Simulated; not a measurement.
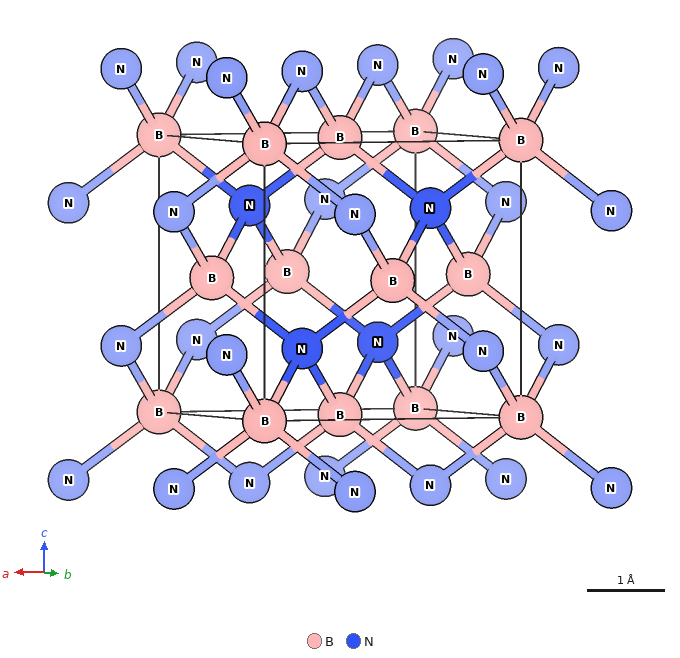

The starting structure (ball-and-stick view of the cell 4 times as large as that of the calculation, set on its symmetry axes, seen at an oblique angle; neighbours outside the cell are drawn fainter). Near neighbours in the crystal (not all of them lie inside the picture): B has 4 N at 1.57 Å; N has 4 B at 1.57 Å.

## Geometry relaxation, with input and output: BN (part 1 of 2)

The run: geometry relaxation of BN (F-43m, 2 atoms in the cell). Method and program: DFT PBE, scalar-relativistic, plane waves, PAW, no spin polarisation.

The structure derives from a Materials Project entry. It belongs to a series of runs on one base structure; here: relaxed at -3 GPa.

Input file
```yaml
crystal:
  lattice:
    - [0.0, 1.8123386232, 1.8123386232]
    - [1.8123386232, 0.0, 1.8123386232]
    - [1.8123386232, 1.8123386232, 0.0]
  atoms:
    - { symbol: B, position: [0.0, 0.0, 0.0] }
    - { symbol: "N", position: [0.75, 0.75, 0.75] }
basis:
  ecutwfc: 420
kpoints:
  mp_grid: { grid: [12, 12, 12] }
hamiltonian:
  xc: pbe
scf:
  occupations: { method: fixed }
output:
  forces: true
  stress: true
  eigenvalues: true
  write_density: true
  write_potential: true
  elf: true
  volumetric_format: npy
relax:
  adjacent_minimum: "off"
  f_tol: 0.001
  max_steps: 60
  cell: { stress_tol: 0.02, p_target: -3.0 }
```

Run on 1 thread of AMD EPYC (Zen 5), 64 GiB of memory available, shared host.

Launched with:
```bash
dft run input.yaml --threads 1 --pin off --max-ram 3072MiB --backend cpu --events-out ev --progress --plain --runs-dir out
```

What the program printed
```
Engine: dft, x86_64-unknown-linux-gnu
Pseudopotentials: kind: paw
Pseudopotential: B, paw, valence charge 3, recommended cutoff 420 eV (normal), B.paw
Pseudopotential: N, paw, valence charge 5, recommended cutoff 420 eV (normal), N.paw
Functional definition: PBE
  parameter kappa = 0.804
  parameter beta = 0.06672455060314922
  exchange = pbe_x(kappa = kappa, mu = beta*pi^2/3)
  correlation = pbe_c(beta = beta)
Crystal: 2 atoms, lattice volume = 11.906 Å³
Basis set: ecut = 420 eV, 259 PW (Γ), exchange–correlation on 36×36×36 points (8 copies of the dense FFT grid, shifted against one another)
Bands: 8, of which v1, the nominal top of the filled ones, is band 4 counted from 1 (3 counted from 0)
Symmetry: 24 space group operations
Space group: F-43m (ITA 216), of the structure as read, at distance tolerance 2.3e-5 Å
k-points: 72 of 1728 (time reversal used)
Non-local potential: B, projectors of the file, l = 0: 2, l = 1: 2, l = 2: 1
Non-local potential: N, projectors of the file, l = 0: 2, l = 1: 2, l = 2: 1
PAW form: soft (Blöchl's): semilocal exchange-correlation on the pseudo side does not see the compensation charge
PAW one-centre angular grid: B, 110 points (default); XC on 64 Gauss nodes
PAW one-centre angular grid: N, 110 points (default); XC on 64 Gauss nodes
Initial density: superposition of atomic densities (neutral atoms: chi_scale 0, normalization atom), corrected by the library's trained network
Initial wavefunctions: pseudopotential atomic-orbital guess
Functional: x = pbe(κ = 0.804, μ = 0.2195149727645171), c = pbe(β = 0.06672455060314922)
SCF iter   1: F=—  HF=-542.275525 eV  |F-HF|=—  |Δ(HF+E_count)|=         —  Δρ=1.60e-3  dr2=1.66e-4  ethr=1.77e-3  ⟨swp⟩=3.9  Hψ=3274  notcnv=0  defer=111
preconditioner: auto → none  [insulator: Δε(μ)=4.467 eV  Ē_g=19.897 eV  n_scr=0 (ndim 8)  ℏωp=30.4 eV  f_vac=0.000  ε∞_Penn≈3.3]
SCF iter   2: F=—  HF=-542.275629 eV  |F-HF|=—  |Δ(HF+E_count)|=   1.04e-4  Δρ=8.34e-4  dr2=2.35e-5  ethr=2.07e-6  ⟨swp⟩=2.1  Hψ=1571  notcnv=0  defer=134
SCF iter   3: F=—  HF=-542.275672 eV  |F-HF|=—  |Δ(HF+E_count)|=   4.36e-5  Δρ=3.73e-4  dr2=5.65e-6  ethr=2.93e-7  ⟨swp⟩=2.1  Hψ=822  notcnv=0  defer=53
iter 4 did not close the SCF: its close was put off for the readings that it lacked (scf_convergence_deferred on its scf_iter line)
SCF iter   4: F=-542.275687 eV  HF=-542.275687 eV  |F-HF|=1.67e-8  |Δ(HF+E_count)|=   1.46e-5  Δρ=2.21e-5  dr2=1.80e-8  ethr=7.06e-8  ⟨swp⟩=2.4  Hψ=841  notcnv=0  defer=91
iter 5 did not close the SCF: its close was put off for the readings that it lacked (scf_convergence_deferred on its scf_iter line)
SCF iter   5: F=-542.275687 eV  HF=-542.275687 eV  |F-HF|=3.42e-9  |Δ(HF+E_count)|=   1.88e-8  Δρ=6.00e-6  dr2=1.10e-9  ethr=2.24e-10  ⟨swp⟩=2.4  Hψ=802  notcnv=0  defer=91
SCF iter   6: F=-542.275687 eV  HF=-542.275687 eV  |F-HF|=1.23e-11  |Δ(HF+E_count)|=   3.79e-9  Δρ=4.64e-7  dr2=1.31e-11  ethr=1.37e-11  ⟨swp⟩=6.0  Hψ=3557  notcnv=0
SCF 1 converged in 6 iterations: F = -542.275687 eV  dr2 = 1.31e-11
  greatest PAW one-centre occupation: 0.786 electrons in one spin orbital (limit 2), on the N atom at site 1 (counted from 0), in its partial waves of l = 0
relax step   1: F+E_penalty+E_count = -542.27568700 eV  Δ(F+E_penalty+E_count) = +0.000e0 eV  max|allowed force component| = 4.025e-16 eV/Å  Δτ_max = 0.0000 Å  P = -0.005 GPa  Ω = 11.906 Å³  (6 SCF iters, dr2 threshold 1.00e-7 eV, accepted)
Crystal: 2 atoms, lattice volume = 11.960 Å³
Initial density: handed on by an earlier stage of this run
Initial wavefunctions: those handed on with the density
iter 1 solved again at ethr=1.65e-6 eV; its pass at ethr=3.10e-3 eV (dr2=1.32e-4 eV) is discarded
SCF iter   1: F=—  HF=-542.275054 eV  |F-HF|=—  |Δ(HF+E_count)|=         —  Δρ=1.11e-3  dr2=1.28e-4  ethr=1.65e-6  ⟨swp⟩=1.0  Hψ=3608  notcnv=0
preconditioner: auto → none  [insulator: Δε(μ)=4.450 eV  Ē_g=19.829 eV  n_scr=0 (ndim 8)  ℏωp=30.4 eV  f_vac=0.000  ε∞_Penn≈3.3]
SCF iter   2: F=—  HF=-542.275024 eV  |F-HF|=—  |Δ(HF+E_count)|=   3.00e-5  Δρ=4.19e-4  dr2=1.59e-5  ethr=1.60e-6  ⟨swp⟩=2.4  Hψ=867  notcnv=0  defer=104
SCF iter   3: F=—  HF=-542.275021 eV  |F-HF|=—  |Δ(HF+E_count)|=   2.93e-6  Δρ=1.45e-4  dr2=2.27e-6  ethr=1.98e-7  ⟨swp⟩=2.0  Hψ=790  notcnv=0  defer=71
SCF iter   4: F=-542.275021 eV  HF=-542.275021 eV  |F-HF|=1.87e-8  |Δ(HF+E_count)|=   1.21e-7  Δρ=2.29e-5  dr2=2.21e-8  ethr=2.50e-9  ⟨swp⟩=7.8  Hψ=4074  notcnv=0
SCF 2 converged in 4 iterations: F = -542.275021 eV  dr2 = 2.21e-8
relax step   2: F+E_penalty+E_count = -542.27502079 eV  Δ(F+E_penalty+E_count) = +6.662e-4 eV  max|allowed force component| = 6.476e-17 eV/Å  Δτ_max = 0.0000 Å  P = -1.748 GPa  Ω = 11.960 Å³  energy of the carried Pulay correction = -3.663e-4 eV  (4 SCF iters, dr2 threshold 2.00e-7 eV, accepted)
Crystal: 2 atoms, lattice volume = 12.000 Å³
iter 1 solved again at ethr=8.55e-7 eV; its pass at ethr=3.10e-3 eV (dr2=6.84e-5 eV) is discarded
SCF iter   1: F=—  HF=-542.274186 eV  |F-HF|=—  |Δ(HF+E_count)|=         —  Δρ=7.93e-4  dr2=6.63e-5  ethr=8.55e-7  ⟨swp⟩=1.0  Hψ=3604  notcnv=0
preconditioner: auto → none  [insulator: Δε(μ)=4.449 eV  Ē_g=19.782 eV  n_scr=0 (ndim 8)  ℏωp=30.3 eV  f_vac=0.000  ε∞_Penn≈3.3]
SCF iter   2: F=—  HF=-542.274173 eV  |F-HF|=—  |Δ(HF+E_count)|=   1.31e-5  Δρ=3.05e-4  dr2=8.37e-6  ethr=8.28e-7  ⟨swp⟩=2.4  Hψ=864  notcnv=0
SCF iter   3: F=—  HF=-542.274172 eV  |F-HF|=—  |Δ(HF+E_count)|=   1.37e-6  Δρ=1.07e-4  dr2=1.22e-6  ethr=1.05e-7  ⟨swp⟩=2.0  Hψ=788  notcnv=0
SCF iter   4: F=-542.274172 eV  HF=-542.274172 eV  |F-HF|=1.11e-8  |Δ(HF+E_count)|=   2.00e-8  Δρ=1.71e-5  dr2=1.24e-8  ethr=2.50e-9  ⟨swp⟩=9.7  Hψ=4014  notcnv=0
SCF 3 converged in 4 iterations: F = -542.274172 eV  dr2 = 1.24e-8
relax step   3: F+E_penalty+E_count = -542.27417164 eV  Δ(F+E_penalty+E_count) = +8.491e-4 eV  max|allowed force component| = 1.891e-16 eV/Å  Δτ_max = 0.0000 Å  P = -2.986 GPa  Ω = 12.000 Å³  energy of the carried Pulay correction = -6.304e-4 eV  (4 SCF iters, dr2 threshold 2.00e-7 eV, accepted)
Initial wavefunctions: pseudopotential atomic-orbital guess (no wavefunctions were taken with the density)
iter 1 solved again at ethr=1.01e-8 eV; its pass at ethr=3.10e-3 eV (dr2=8.05e-7 eV) is discarded
SCF iter   1: F=—  HF=-542.275015 eV  |F-HF|=—  |Δ(HF+E_count)|=         —  Δρ=9.76e-5  dr2=1.67e-7  ethr=1.01e-8  ⟨swp⟩=3.1  Hψ=4916  notcnv=0  defer=113
preconditioner: auto → none  [insulator: Δε(μ)=4.454 eV  Ē_g=19.783 eV  n_scr=0 (ndim 8)  ℏωp=30.3 eV  f_vac=0.000  ε∞_Penn≈3.3]
SCF iter   2: F=—  HF=-542.275019 eV  |F-HF|=—  |Δ(HF+E_count)|=   3.97e-6  Δρ=4.63e-5  dr2=3.84e-8  ethr=2.09e-9  ⟨swp⟩=2.0  Hψ=866  notcnv=0  defer=113
SCF iter   3: F=—  HF=-542.275019 eV  |F-HF|=—  |Δ(HF+E_count)|=   1.79e-7  Δρ=1.40e-5  dr2=9.74e-9  ethr=4.80e-10  ⟨swp⟩=2.7  Hψ=901  notcnv=0  defer=113
SCF iter   4: F=—  HF=-542.275019 eV  |F-HF|=—  |Δ(HF+E_count)|=   5.76e-9  Δρ=1.66e-6  dr2=1.04e-10  ethr=1.22e-10  ⟨swp⟩=2.8  Hψ=891  notcnv=0  defer=113
SCF iter   5: F=-542.275019 eV  HF=-542.275019 eV  |F-HF|=2.05e-12  |Δ(HF+E_count)|=  1.77e-10  Δρ=1.60e-7  dr2=8.54e-13  ethr=1.00e-12  ⟨swp⟩=6.6  Hψ=3499  notcnv=0
SCF 4 converged in 5 iterations: F = -542.275019 eV  dr2 = 8.54e-13
relax step   4: F+E_penalty+E_count = -542.27501901 eV  Δ(F+E_penalty+E_count) = -8.474e-4 eV  max|allowed force component| = 2.087e-16 eV/Å  Δτ_max = 0.0000 Å  P = -2.885 GPa  Ω = 12.000 Å³  stress off target by 1.15e-1 GPa  SCF on the basis re-selected at this cell (its energy is not comparable with the rows above)  (5 SCF iters)
basis re-selected at this cell: Δ(F+E_penalty+E_count) = -8.474e-4 eV, ΔP = +0.100 GPa vs the last step (what re-selecting the basis moved, of the pressure what is left beyond the Pulay correction that the steps carried, after the strain that the cell walked since its last selection, with what the two solves' SCF thresholds leave and, on support functions, any second-order correction that the steps lacked; it is no measure of the basis error at this ecutwfc). This SCF's stress stands 1.15e-1 GPa from its target on what of the cell is left free (relax.cell.stress_tol is 2.00e-2 GPa) and its largest allowed force component is 2.09e-16 eV/Å (relax.f_tol is 1.00e-3 eV/Å): not within both, so this SCF does not close the relaxation
Crystal: 2 atoms, lattice volume = 12.004 Å³
iter 1 solved again at ethr=7.32e-9 eV; its pass at ethr=3.10e-3 eV (dr2=5.85e-7 eV) is discarded
SCF iter   1: F=—  HF=-542.274924 eV  |F-HF|=—  |Δ(HF+E_count)|=         —  Δρ=7.37e-5  dr2=5.67e-7  ethr=7.32e-9  ⟨swp⟩=1.0  Hψ=3604  notcnv=0
preconditioner: auto → none  [insulator: Δε(μ)=4.453 eV  Ē_g=19.779 eV  n_scr=0 (ndim 8)  ℏωp=30.3 eV  f_vac=0.000  ε∞_Penn≈3.3]
SCF iter   2: F=—  HF=-542.274927 eV  |F-HF|=—  |Δ(HF+E_count)|=   3.32e-6  Δρ=2.81e-5  dr2=7.19e-8  ethr=7.09e-9  ⟨swp⟩=2.5  Hψ=858  notcnv=0
SCF iter   3: F=-542.274927 eV  HF=-542.274927 eV  |F-HF|=2.19e-9  |Δ(HF+E_count)|=   1.35e-8  Δρ=9.77e-6  dr2=1.03e-8  ethr=4.11e-10  ⟨swp⟩=7.8  Hψ=3295  notcnv=0
SCF 5 converged in 3 iterations: F = -542.274927 eV  dr2 = 1.03e-8
relax step   5: F+E_penalty+E_count = -542.27492711 eV  Δ(F+E_penalty+E_count) = +9.190e-5 eV  max|allowed force component| = 1.555e-16 eV/Å  Δτ_max = 0.0000 Å  P = -2.997 GPa  Ω = 12.004 Å³  energy of the carried Pulay correction = -2.429e-5 eV  (3 SCF iters, dr2 threshold 3.29e-8 eV, accepted)
iter 1 solved again at ethr=6.49e-9 eV; its pass at ethr=3.10e-3 eV (dr2=5.19e-7 eV) is discarded
SCF iter   1: F=—  HF=-542.274924 eV  |F-HF|=—  |Δ(HF+E_count)|=         —  Δρ=9.78e-6  dr2=1.04e-8  ethr=6.49e-9  ⟨swp⟩=3.0  Hψ=4920  notcnv=0  defer=113
preconditioner: auto → none  [insulator: Δε(μ)=4.454 eV  Ē_g=19.779 eV  n_scr=0 (ndim 8)  ℏωp=30.3 eV  f_vac=0.000  ε∞_Penn≈3.3]
SCF iter   2: F=—  HF=-542.274927 eV  |F-HF|=—  |Δ(HF+E_count)|=   3.47e-6  Δρ=4.90e-6  dr2=1.90e-9  ethr=1.29e-10  ⟨swp⟩=2.0  Hψ=850  notcnv=0  defer=113
SCF iter   3: F=—  HF=-542.274927 eV  |F-HF|=—  |Δ(HF+E_count)|=  2.64e-10  Δρ=2.00e-6  dr2=4.42e-10  ethr=2.38e-11  ⟨swp⟩=2.0  Hψ=856  notcnv=0  defer=113
SCF iter   4: F=—  HF=-542.274927 eV  |F-HF|=—  |Δ(HF+E_count)|=  4.70e-11  Δρ=3.36e-7  dr2=5.35e-12  ethr=5.52e-12  ⟨swp⟩=2.2  Hψ=874  notcnv=0  defer=113
SCF iter   5: F=-542.274927 eV  HF=-542.274927 eV  |F-HF|=1.14e-13  |Δ(HF+E_count)|=  4.66e-12  Δρ=6.09e-8  dr2=3.57e-13  ethr=1.00e-12  ⟨swp⟩=7.8  Hψ=2970  notcnv=0
SCF 6 converged in 5 iterations: F = -542.274927 eV  dr2 = 3.57e-13
relax step   6: F+E_penalty+E_count = -542.27492711 eV  Δ(F+E_penalty+E_count) = -1.684e-9 eV  max|allowed force component| = 1.324e-16 eV/Å  Δτ_max = 0.0000 Å  P = -2.997 GPa  Ω = 12.004 Å³  stress off target by 3.50e-3 GPa  SCF on the basis re-selected at this cell (its energy is not comparable with the rows above)  (5 SCF iters)
```

Run time: the PBE cell relaxation behind this (2 atoms in its input) took 2.1 s of wall time on one thread of AMD EPYC 9R45 (Zen 5). The machine was shared, so the time is rough. The program was a development build.
